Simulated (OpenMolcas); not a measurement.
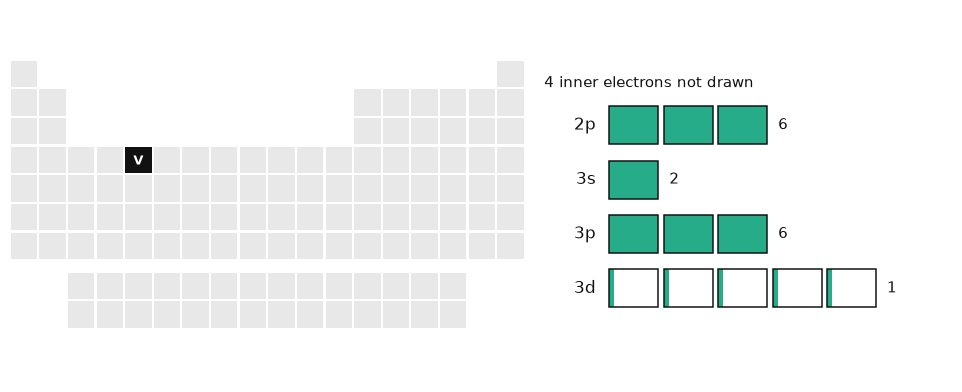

Figure 1. Left, the place of vanadium in the periodic table; right, the outer shells of the leading configuration of the lowest level: a box for each of the 2l + 1 orbitals, shaded by the share of the shell that is filled, with the electron count at the right.

Run report: V⁴⁺, multiconfigurational calculation

V⁴⁺, among 6 point charges of −1.5 e at 2.05 Å, trigonal antiprism (D3d), axial distortion 1.12, whose field is part of the energies. Computed at this level: state-averaged SS-CASPT2, IPEA shift 0.25, imaginary shift 0.1 hartree, closed shells 3s 3p correlated, active space 1 electron in the shell 3d, basis ANO-RCC-VDZP, DKH2 scalar Hamiltonian, spin-orbit coupling by RASSI with atomic mean-field integrals (OpenMolcas).

**Input file**
```
&GATEWAY
Coord
1

V 0.0 0.0 0.0
Basis=ANO-RCC-VDZP
Group=XYZ
NoMove
AngMom=0.0 0.0 0.0
AMFI
XField
3 Angstrom 0
0.000000 1.798216 0.984336 -1.500000
1.557301 -0.899108 0.984336 -1.500000
1.557301 0.899108 -0.984336 -1.500000
&SEWARD
&RASSCF
FileOrb=start.orb
Symmetry=1
Spin=2
nActEl=1 0 0
Inactive=3 6
Ras2=5 0
CIRoot=5 5 1
SDav=5
CIMx=300
Iter=120 100
PrWF=0.3
OrbListing=Nothing
MaxOrb=0
>>> COPY $Project.JobIph JOB001
&RASSI
NrOfJobIphs=1 5
1 2 3 4 5
IphNames
JOB001
EJob
SpinOrbit
DIPRint=1.0
SOCoupling=1000.0
Subsets=2
Property=9
'ANGMOM' 1 'ANGMOM' 2 'ANGMOM' 3 'MLTPL  1' 1 'MLTPL  1' 2 'MLTPL  1' 3
'AMFI' 1 'AMFI' 2 'AMFI' 3
SOProperty=3
'ANGMOM' 1 'ANGMOM' 2 'ANGMOM' 3
>>> COPY JOB001 $Project.JobIph
&CASPT2
Multistate=5 1 2 3 4 5
NoMult
Frozen=2 3
IPEA=0.25
Imaginary=0.1
MaxIter=60
WThr=0.0 0.3 0.05
PrWF=0.5
NoMix
```

The file start.orb holds starting orbitals from an earlier step. A driver script formed the levels outside the program, from RASSI's spin-orbit matrix and the CASPT2 energies (for multi-state variants, the effective Hamiltonian), averaged over the components of each term or state. The log and the time are those of the CASPT2 step.

Hardware: 1 thread of Arm Neoverse V1, 24 GiB of memory available, shared host.

Launched with:
```bash
OMP_NUM_THREADS=1 MOLCAS_MEM=1689 MOLCAS_PROJECT=a pymolcas a.inp > a.log  # once for each step of the input, in one work folder
```

**Log (extracts)**
```
--- CASPT2 ---
Orbital specifications:
      -----------------------

      Symmetry species                           1   2
                                                ag  au
      Frozen orbitals                            2   3
      Inactive orbitals                          1   3
      Active orbitals                            5   0
      Secondary orbitals                         7  13
      Deleted orbitals                           0   0
      Number of basis functions                 15  19
Type of calculation                        SS-CASPT2
      Fock operator                              state-specific
      IPEA shift                                 0.25
      Real shift                                 0.00
      Imaginary shift                            0.10
      The input orbitals will be transformed to quasi-canonical
Reference energy:        -953.9928639774
      E2 (Non-variational):      -0.1935395619
      Shift correction:          -0.0000669112
      E2 (Variational):          -0.1936064731
      Total energy:            -954.1864704505
      Residual norm:              0.0000002561
      Reference weight:           0.96622
      Contributions to the CASPT2 correlation energy
      Active & Virtual Only:         -0.0000000000
      One Inactive Excited:          -0.0367062566
      Two Inactive Excited:          -0.1568333052
Reference energy:        -953.9851502461
      E2 (Non-variational):      -0.1941312598
      Shift correction:          -0.0000676490
      E2 (Variational):          -0.1941989088
      Total energy:            -954.1793491549
      Residual norm:              0.0000002863
      Reference weight:           0.96600
      Contributions to the CASPT2 correlation energy
      Active & Virtual Only:         -0.0000000000
      One Inactive Excited:          -0.0372982224
      Two Inactive Excited:          -0.1568330373
::    CASPT2 Root  1     Total energy:   -954.18647045
::    CASPT2 Root  2     Total energy:   -954.17934915
::    CASPT2 Root  3     Total energy:   -954.17902228
::    CASPT2 Root  4     Total energy:   -954.16284101
::    CASPT2 Root  5     Total energy:   -954.16313920
```

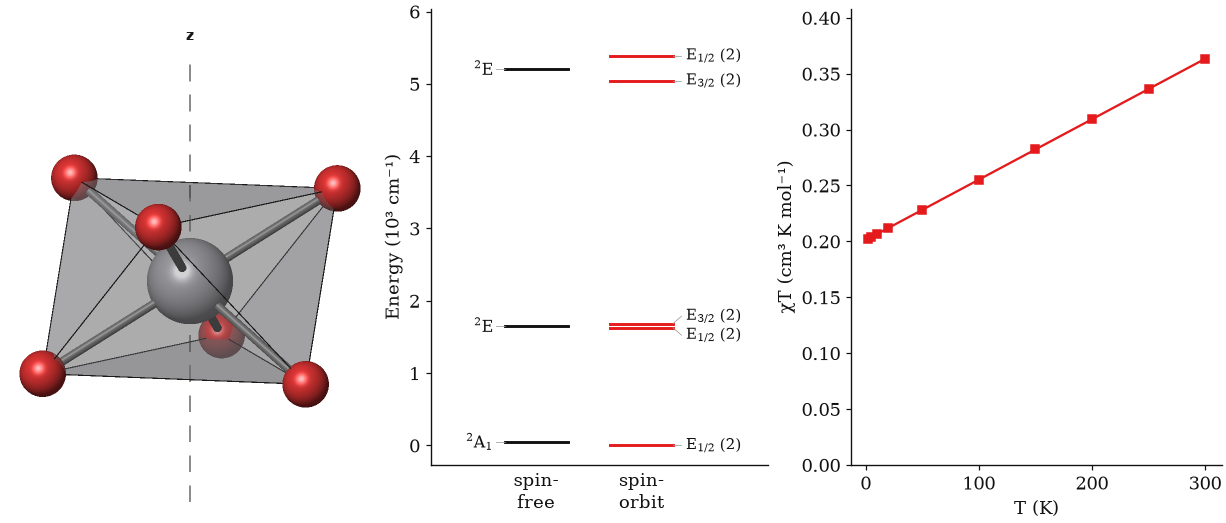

Figure 2. V⁴⁺ (3d) among 6 point charges of −1.5 e at 2.05 Å, arranged as: trigonal antiprism (D3d), axial distortion 1.12, with its levels and susceptibility. Labels give the representation in O, Td, D4 or D3 as the site allows (double group for half-integer spin) where it could be assigned and, in brackets, the degeneracy; spin-free states, where drawn, share the zero of the spin-orbit levels. Powder susceptibility by Van Vleck's formula. The ground level is E₁/₂, a Kramers doublet, 100 % from states of spin multiplicity 2. Its principal g values are 1.16, 1.16 and 1.93. The next level lies at 1,630 cm⁻¹ (E₁/₂). The lowest spin-free state is ²A₁, from the free-ion D term; of the same spin there follow at 1,600 cm⁻¹ (²E) and 5,150 cm⁻¹ (²E) above it. χT is 0.202 cm³ K mol⁻¹ at 2 K and 0.363 at 300 K, an effective moment of 1.70 μB.

**Summary**

```
                                 quantity               value
                                  outcome           converged
      energy of the lowest spin-free term  −954.18647 hartree
    energy of the lowest spin-orbit level  −954.18669 hartree
                CASPT2 correlation energy     −0.1936 hartree
largest spread among components of a term           71.7 cm⁻¹
                  lowest reference weight               0.966
                                wall time              0.57 s
```

**Notes**

The components of ²E, which symmetry makes degenerate, are split by 72 cm⁻¹ in CASPT2, and those of 1 more by over 50 cm⁻¹. This is an artefact; the levels of such states rest on averages and are uncertain by about as much. Caveats: point charges lack covalency, field too small at true ligand charges.
